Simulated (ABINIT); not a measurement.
# Quasiparticle gap of AlAs (F-43m) in ABINIT, part 2 of 2

Wanted: ground state, empty states, screening and self-energy for AlAs (F-43m).

ABINIT 10.8.3; PBE and many-body steps on it, plane waves. Known limits of the many-body steps: not at the basis limit; no spin-orbit coupling; coarse k mesh.

So far. Step 2 (Ground state): The gap is indirect, with the least direct gap 0.61 eV higher. Step 3 (Bands along the symmetry lines): The gap is 1.436 eV, as in the run before at this level.

### Step 4. Empty states on the mesh, 4×4×4 mesh, 357 bands

Level of this step: DFT, PBE, plane waves, norm-conserving pseudopotentials (ABINIT).

The sums over transitions need many empty states on a uniform mesh; this step solves for them.

Input file run.abi:

```
acell 3*1.0 Angstrom
rprim 
  0.000000000000 2.830400000000 2.830400000000
  2.830400000000 0.000000000000 2.830400000000
  2.830400000000 2.830400000000 -0.000000000000
ntypat 2
znucl 13 33
natom 2
typat 1 2
xred 
  0.000000000000 0.000000000000 0.000000000000
  0.250000000000 0.250000000000 0.250000000000
pp_dirpath "pseudos"
pseudos "Al.upf, As.upf"
ecut 44
ngkpt 4 4 4
nshiftk 1
shiftk 0 0 0
kptopt 1
chksymbreak 0
irdden 1
istwfk *1
nband 357
prtvol 0
optdriver 6
gwr_task "HDIAGO"
paral_kgb 0
occopt 1
indata_prefix "in"
outdata_prefix "out"
tmpdata_prefix "tmp"
```

Command:

```
$ OMP_NUM_THREADS=1 mpirun -n 8 abinit run.abi > log
```

Numbers of over 12 decimals in the logs are rounded to 6 here.

The log of the run:

```text
[banner, memory and clock lines left out]
.Version 10.8.3 of ABINIT. v10.8.2 released Aug 2026.

 Symmetries : space group F-4 3 m (#216); Bravais cF (face-center cubic)
[... echo of the input left out ...]
== DATASET  1 ==================================================================
-   mpi_nproc: 8, omp_nthreads: 1 (-1 if OMP is not activated)

--- !DatasetInfo
iteration_state: {dtset: 1, }
dimensions: {natom: 2, nkpt: 8, mband: 357, nsppol: 1, nspinor: 1, nspden: 1, mpw: 4314, }
cutoff_energies: {ecut:  44.0, pawecutdg:  -1.0, }
electrons: {nelect:   2.60000000E+01, charge:   0.00000000E+00, occopt:   1.00000000E+00, tsmear:   1.00000000E-02, }

.Using double precision arithmetic; gwpc =  8

- Reading GS density from: in_DEN

--- Pseudopotential description ------------------------------------------------
- Al Generated using ONCVPSP code by D. R. Hamann
- 13.00000   3.00000  171031                  znucl, zion, pspdat
12 -101130 2 -1 1876                          pspcod,pspxc,lmax,lloc,mmax
     nproj     2     2     2
  pspatm : epsatm=    4.08140545
         --- l  ekb(1:nproj) -->
             0    5.126667    0.728291
             1    7.287548    0.832437
             2   -2.770497   -0.637722
 pspatm: atomic psp has been read  and splines computed

- As Generated using ONCVPSP code by D. R. Hamann
- 33.00000  23.00000  171031                  znucl, zion, pspdat
12 -101130 2 -1 1358                          pspcod,pspxc,lmax,lloc,mmax
     nproj     2     2     2
  pspatm : epsatm=   24.77333152
         --- l  ekb(1:nproj) -->
             0    4.034276   -2.353825
             1   -6.723548   -2.113112
             2  -10.105298   -4.355719
 pspatm: atomic psp has been read  and splines computed

   7.50223161E+02                                ecore*ucvol(ha*bohr**3)

 Total charge density [el/Bohr^3]
)     Maximum=    7.1008E+00  at reduced coord.    0.2083    0.2708    0.3125
)     Minimum=    1.5770E-03  at reduced coord.    0.0000    0.0000    0.0000
   Integrated=    2.6000E+01

 === KS gaps after direct diagonalization ===
 Indirect band gap semiconductor
 Fundamental gap:     1.436 (eV)
   VBM:     4.434 (eV) at k: [ 0.0000E+00,  0.0000E+00,  0.0000E+00]
   CBM:     5.870 (eV) at k: [ 5.0000E-01,  5.0000E-01,  0.0000E+00]
 Direct gap:         2.044 (eV) at k: [ 0.0000E+00,  0.0000E+00,  0.0000E+00]

== END DATASET(S) ==============================================================

 -outvars: echo values of variables after computation  --------
           etotal      0.0000000000E+00
            nband         357
             nkpt           8
          spgroup         216
 [... the other variables as echoed above ...]

 Calculation completed.
```

It took 65 s on 8 MPI ranks of Arm Neoverse V1, shared host; peak memory 8.3 GiB; 8.6 min of CPU time.

Numbers from this step:

| Quantity | Value |
| --- | --- |
| gap | 1.436 eV |
| k of the valence top | 0, 0, 0 |
| k of the conduction bottom | 0.5, 0.5, 0 |
| least direct gap | 2.044 eV |
| k points computed | 8 |
| lowest point of the top converged band, above the valence top | 207.7780 eV |

On this mesh the gap is 1.436 eV.

### Step 5. Screening, 4×4×4 mesh, 349 bands, screening to 359.2 eV

The RPA dielectric matrix is built and inverted for each q.

This step: RPA screening on PBE, plane waves, norm-conserving pseudopotentials.

Changes to run.abi since step 4:

```diff
@@ -20,10 +20,11 @@
 chksymbreak 0
-irdden 1
 istwfk *1
-nband 357
-prtvol 0
-optdriver 6
-gwr_task "HDIAGO"
-paral_kgb 0
 occopt 1
+irdwfk 1
+optdriver 3
+nband 349
+ecuteps 13.2
+inclvkb 2
+awtr 1
+symchi 1
 indata_prefix "in"
```

The log of the run:

```text
.Version 10.8.3 of ABINIT. v10.8.2 released Aug 2026.

 Symmetries : space group F-4 3 m (#216); Bravais cF (face-center cubic)
[... echo of the input left out ...]
== DATASET  1 ==================================================================
-   mpi_nproc: 8, omp_nthreads: 1 (-1 if OMP is not activated)

--- !DatasetInfo
iteration_state: {dtset: 1, }
dimensions: {natom: 2, nkpt: 8, mband: 349, nsppol: 1, nspinor: 1, nspden: 1, mpw: 4314, }
cutoff_energies: {ecut:  44.0, pawecutdg:  -1.0, }
electrons: {nelect:   2.60000000E+01, charge:   0.00000000E+00, occopt:   1.00000000E+00, tsmear:   1.00000000E-02, }

 SCREENING: Calculation of the susceptibility and dielectric matrices

 Based on a program developped by R.W. Godby, V. Olevano, G. Onida, and L. Reining.
 Incorporated in ABINIT by V. Olevano, G.-M. Rignanese, and M. Torrent.
.Using double precision arithmetic ; gwpc =  8

[... cell and pseudopotentials left out ...]
--------------------------------------------------------------------------------

 ==== K-mesh for the wavefunctions ====
 Number of points in the irreducible wedge :     8
[... list of points left out ...]
 Together with 24 symmetry operations and time-reversal symmetry
 yields    64 points in the full Brillouin Zone.

 ==== Q-mesh for the screening function ====
 Number of points in the irreducible wedge :     8
[... list of points left out ...]
 Together with 24 symmetry operations and time-reversal symmetry
 yields    64 points in the full Brillouin Zone.

 setmesh: FFT mesh size selected  =    36x   36x   36
          total number of points  =        46656

 vcoul_init : cutoff-mode = AUXILIARY_FUNCTION
 q-points for optical limit:   1
     1)      0.000010    0.000020    0.000030

- screening: taking advantage of time-reversal symmetry
- Maximum band index for partially occupied states nbvw = 13
- Remaining bands to be divided among processors   nbcw = 336
- Number of bands treated by each node ~42

 Number of electrons calculated from density =   26.0000; Expected =   26.0000
 average of density, n =  0.084958
 r_s =    1.4111
 omega_plasma =   28.1162 [eV]

 calculating chi0 at frequencies [eV] :
  1    0.000000E+00    0.000000E+00
  2    0.000000E+00    2.811624E+01

--------------------------------------------------------------------------------
  q-point number  1        q = ( 0.000000, 0.000000, 0.000000) [r.l.u.]
--------------------------------------------------------------------------------
[... chi0 elements left out ...]
 For q-point:  0.000010 0.000020 0.000030
  dielectric constant =  14.2280
  dielectric constant without local fields =  15.9639

  Average fulfillment of the sum rule on Im[epsilon] for q-point    1 :     73.02  [%]
[... wings left out ...]
  q-point number  2        q = ( 0.250000, 0.000000, 0.000000) [r.l.u.]
--------------------------------------------------------------------------------
[... chi0 elements left out ...]
  Average fulfillment of the sum rule on Im[epsilon] for q-point    2 :     79.52  [%]

 [... 6 further q-points ...]
```

The job ended after 4.3 min (8 MPI ranks; peak memory 3.8 GiB).

This step gave:

```
ε∞ with local fields, on this mesh, along the program's q direction : 14.23
the same without local fields                                       : 15.96
plasma frequency                                                    : 28.12 eV
plane waves in the screening matrix                                 : 725
```

Local fields lower ε∞ by 11 %. On a Γ-centred mesh this coarse the value itself is usually too large, while a short band sum pulls it down.

### Step 6. Self-energy, 4×4×4 mesh, 349 bands, screening to 359.2 eV

The self-energy is evaluated for the states that the input lists, and the levels follow from it, in one-shot runs by the linearised quasiparticle equation.

This step: G0W0 on PBE, plane waves, norm-conserving pseudopotentials.

Changes to run.abi since step 5:

```diff
@@ -23,8 +23,19 @@
 irdwfk 1
-optdriver 3
+optdriver 4
 nband 349
+gwcalctyp 0
+ecutsigx 44
+symsigma 1
+nkptgw 3
+kptgw 
+  0.0000000000 0.0000000000 0.0000000000
+  0.5000000000 0.5000000000 0.0000000000
+  0.5000000000 0.0000000000 0.0000000000
+bdgw 
+  11 17
+  12 15
+  12 16
 ecuteps 13.2
-inclvkb 2
-awtr 1
-symchi 1
+irdscr 1
+ppmodel 1
 indata_prefix "in"
```

The log of the run:

```text
.Version 10.8.3 of ABINIT. v10.8.2 released Aug 2026.

 Symmetries : space group F-4 3 m (#216); Bravais cF (face-center cubic)
[... echo of the input left out ...]
== DATASET  1 ==================================================================
-   mpi_nproc: 8, omp_nthreads: 1 (-1 if OMP is not activated)

--- !DatasetInfo
iteration_state: {dtset: 1, }
dimensions: {natom: 2, nkpt: 8, mband: 349, nsppol: 1, nspinor: 1, nspden: 1, mpw: 4314, }
cutoff_energies: {ecut:  44.0, pawecutdg:  -1.0, }
electrons: {nelect:   2.60000000E+01, charge:   0.00000000E+00, occopt:   1.00000000E+00, tsmear:   1.00000000E-02, }

 SIGMA: Calculation of the GW corrections

 Based on a program developped by R.W. Godby, V. Olevano, G. Onida, and L. Reining.
 Incorporated in ABINIT by V. Olevano, G.-M. Rignanese, and M. Torrent.
.Using double precision arithmetic ; gwpc =  8

[... cell and pseudopotentials left out ...]
--------------------------------------------------------------------------------

 ==== K-mesh for the wavefunctions ====
 Number of points in the irreducible wedge :     8
[... list of points left out ...]
 Together with 24 symmetry operations and time-reversal symmetry
 yields    64 points in the full Brillouin Zone.

 ==== Q-mesh for screening function ====
 Number of points in the irreducible wedge :     8
[... list of points left out ...]
 Together with 24 symmetry operations and time-reversal symmetry
 yields    64 points in the full Brillouin Zone.

 vcoul_init : cutoff-mode = AUXILIARY_FUNCTION
 q-points for optical limit:   1
     1)      0.000010    0.000020    0.000030
 setmesh: FFT mesh size selected  =    45x   45x   45
          total number of points  =        91125

 Number of electrons calculated from density =   26.0000; Expected =   26.0000
 average of density, n =  0.084958
 r_s =    1.4111
 omega_plasma =   28.1162 [eV]

 === KS Band Gaps ===
  >>>> For spin  1
   Minimum direct gap =   2.0442 [eV], located at k-point      :   0.0000  0.0000  0.0000
   Fundamental gap    =   1.4358 [eV], Top of valence bands at :   0.0000  0.0000  0.0000
                                       Bottom of conduction at :   0.5000  0.5000  0.0000
 SIGMA fundamental parameters:
 PLASMON POLE MODEL  1
 number of plane-waves for SigmaX                 4279
 number of plane-waves for SigmaC and W            725
 number of plane-waves for wavefunctions          4279
 number of bands                                   349
 number of independent spin polarizations            1
 number of spinorial components                      1
 number of k-points in IBZ                           8
 number of q-points in IBZ                           8
 number of symmetry operations                      24
 number of k-points in BZ                           64
 number of q-points in BZ                           64
 number of frequencies for dSigma/dE                 9
 frequency step for dSigma/dE [eV]                0.25
 number of omega for Sigma on real axis              0
 max omega for Sigma on real axis  [eV]           0.00
 zcut for avoiding poles [eV]                     0.10

 EPSILON^-1 parameters (SCR file):
 dimension of the eps^-1 matrix on file            725
 dimension of the eps^-1 matrix used               725
 number of plane-waves for wavefunctions          4279
 number of bands                                   349
 number of q-points in IBZ                           8
 number of frequencies                               2
 number of real frequencies                          1
 number of imag frequencies                          1

 matrix elements of self-energy operator (all in [eV])

 Perturbative Calculation

--- !SelfEnergy_ee
iteration_state: {dtset: 1, }
kpoint     : [   0.000,    0.000,    0.000, ]
spin       : 1
KS_gap     :    2.044
QP_gap     :    2.811
Delta_QP_KS:    0.767
data: !SigmaeeData |
     Band     E0 <VxcDFT>   SigX SigC(E0)      Z dSigC/dE  Sig(E)    E-E0       E
       11   4.434 -13.057 -14.997   0.989   0.786  -0.272 -13.804  -0.747   3.687
       12   4.434 -13.057 -14.997   0.989   0.786  -0.272 -13.804  -0.747   3.687
       13   4.434 -13.057 -14.997   0.989   0.786  -0.272 -13.804  -0.747   3.687
       14   6.478 -11.857  -7.665  -4.168   0.794  -0.260 -11.838   0.019   6.497
       15   8.727  -9.563  -5.073  -4.486   0.788  -0.269  -9.560   0.004   8.730
       16   8.727  -9.563  -5.073  -4.486   0.788  -0.269  -9.560   0.004   8.730
       17   8.727  -9.563  -5.073  -4.486   0.788  -0.269  -9.560   0.004   8.730

--- !SelfEnergy_ee
iteration_state: {dtset: 1, }
kpoint     : [   0.500,    0.500,    0.000, ]
spin       : 1
KS_gap     :    3.609
QP_gap     :    4.375
Delta_QP_KS:    0.766
data: !SigmaeeData |
     Band     E0 <VxcDFT>   SigX SigC(E0)      Z dSigC/dE  Sig(E)    E-E0       E
       12   2.260 -11.610 -14.419   1.641   0.777  -0.286 -12.518  -0.908   1.353
       13   2.260 -11.610 -14.419   1.641   0.777  -0.286 -12.518  -0.908   1.353
       14   5.870  -8.423  -4.736  -3.864   0.803  -0.245  -8.565  -0.142   5.727
       15   6.735  -9.140  -5.244  -3.929   0.800  -0.250  -9.167  -0.027   6.708

--- !SelfEnergy_ee
iteration_state: {dtset: 1, }
kpoint     : [   0.500,    0.000,    0.000, ]
spin       : 1
KS_gap     :    2.966
QP_gap     :    3.764
Delta_QP_KS:    0.798
data: !SigmaeeData |
     Band     E0 <VxcDFT>   SigX SigC(E0)      Z dSigC/dE  Sig(E)    E-E0       E
       12   3.608 -12.497 -14.766   1.226   0.782  -0.280 -13.312  -0.815   2.793
       13   3.608 -12.497 -14.766   1.226   0.782  -0.280 -13.312  -0.815   2.793
       14   6.575 -10.258  -6.228  -4.051   0.796  -0.257 -10.275  -0.017   6.558
       15   9.120  -9.293  -4.710  -4.536   0.790  -0.265  -9.257   0.036   9.156
       16   9.120  -9.293  -4.710  -4.536   0.790  -0.265  -9.257   0.036   9.157

== END DATASET(S) ==============================================================
================================================================================

 -outvars: echo values of variables after computation  --------
           etotal      0.0000000000E+00
            nband         349
             nkpt           8
          spgroup         216
 [... the other variables as echoed above ...]

 Calculation completed.
```

The job ended after 3.1 min (8 MPI ranks; peak memory 5.1 GiB).

Numbers from this step:

```
G0W0 gap on the points computed              : 2.040 eV
starting gap on the mesh                     : 1.436 eV
k of the valence top                         : 0, 0, 0
k of the conduction bottom                   : 0.5, 0.5, 0
Z at the valence top                         : 0.786
Z at the conduction bottom                   : 0.803
least direct G0W0 gap on the computed points : 2.81 eV
```

The gap on the mesh goes from 1.44 eV to 2.04 eV, a correction of +0.60 eV.

Limits: finite bands, cutoff and mesh; no spin-orbit coupling; coarse k mesh. v1 is the top filled band, c1 the lowest empty one. Levels before and after the correction, in eV, zero at the valence-band top of each column:

```tsv
	conduction bottom	valence top
Kohn-Sham	1.44	0.00
G0W0	2.04	0.00
```

```tsv
	level	energy (eV)
Kohn-Sham	Γ v3-v1	0.000
Kohn-Sham	Γ c1	2.044
Kohn-Sham	Γ c2-c4	4.293
Kohn-Sham	(0.5 0.5 0) v2-v1	-2.173
Kohn-Sham	(0.5 0.5 0) c1	1.436
Kohn-Sham	(0.5 0.5 0) c2	2.301
G0W0	Γ v3-v1	0.000
G0W0	Γ c1	2.810
G0W0	Γ c2-c4	5.043
G0W0	(0.5 0.5 0) v2-v1	-2.334
G0W0	(0.5 0.5 0) c1	2.040
G0W0	(0.5 0.5 0) c2	3.021
```

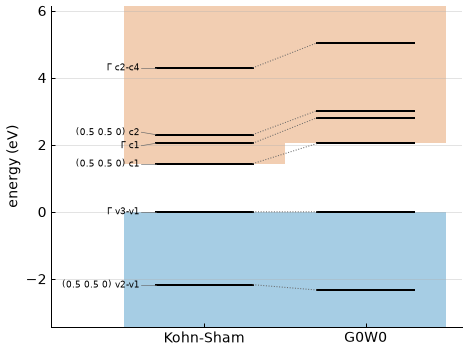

Levels before and after the correction. Shaded: valence and conduction bands.

### Step 7. Where the time went

Times are wall times on 8 MPI ranks of Arm Neoverse V1, shared host, good to a factor of about two.

```tsv
step	time	share	memory (GiB)
ground state	8.9 s	2 %	0.65
bands along the symmetry lines	12 s	2 %	0.58
empty states on the mesh	65 s	12 %	8.3
screening	4.3 min	49 %	3.8
self-energy	3.1 min	35 %	5.1
```

### Step 8. Results

```yaml
pbe_gap: 1.44 eV, indirect
g0w0_gap_on_the_mesh: 2.04 eV
gw_settings: 4×4×4 mesh, 349 bands, screening to 359.2 eV, Godby-Needs plasmon pole
known_limits: not at the basis limit; no spin-orbit coupling; coarse k mesh
```

**Reading.** G0W0 moves the gap on the mesh from 1.44 eV to 2.04 eV (+0.60 eV), with Z of 0.79 and 0.80 at the edges. Local fields lower the RPA ε∞ on this mesh from 15.96 to 14.23; a Γ-centred mesh this coarse tends to raise both, most where the direct gap is narrow, while a short band sum lowers them. Only 3 of the mesh's irreducible points were corrected, so a valley elsewhere could overtake. Against experiment, by G0W0@PBE: the direct gap of 2.81 eV lies −0.21 eV from the measured 3.018 eV (direct, 300 K, quoted 2023). An exciton line or allowed optical edge lies below the quasiparticle gap by the binding energy; a forbidden edge can push the onset above it. The calculation has static nuclei and no excitons; a measured gap holds zero-point and thermal motion, which mostly lowers it. Bands and cutoff are finite, so the gap is not at the basis limit. The miss can reach some tenths of an eV and take either sign; the mesh is an error of its own. In the G0W0 run levels were corrected at 3 k points alone, so a gap called «on the mesh» is the least over those, and an edge elsewhere would be missed. The 4×4×4 mesh is coarse for this cell, which bears on the long-range parts of exchange and screening. The many-body steps are scalar-relativistic: spin-orbit coupling is not in them.

[Paths, hosts, dates, memory and timing lines, banners, echoed tables and standing remarks are left out of the program output.]

[Logs are printed without paths, hosts, clocks, repeated set-up lines and the standing remarks that a program may print on its own settings, such as how far it seeks lower states.]

[Runs of the session that timed out or met a known fault of the program may be left out.]

[Hosts, paths, dates, database ids (printed as entryN), source tags and the programs' standing remarks are cut or masked in the printed files.]

[G0W0 gaps are taken among the corrected bands and points alone; a level outside them can change the order at an edge.]

[Where the unnamed code stands beside ABINIT at settings called matched, ABINIT's density can come from a denser mesh and the files from another edition; pairs whose starting gaps differed by over 0.03 eV were left out, so agreement reads better than it is.]
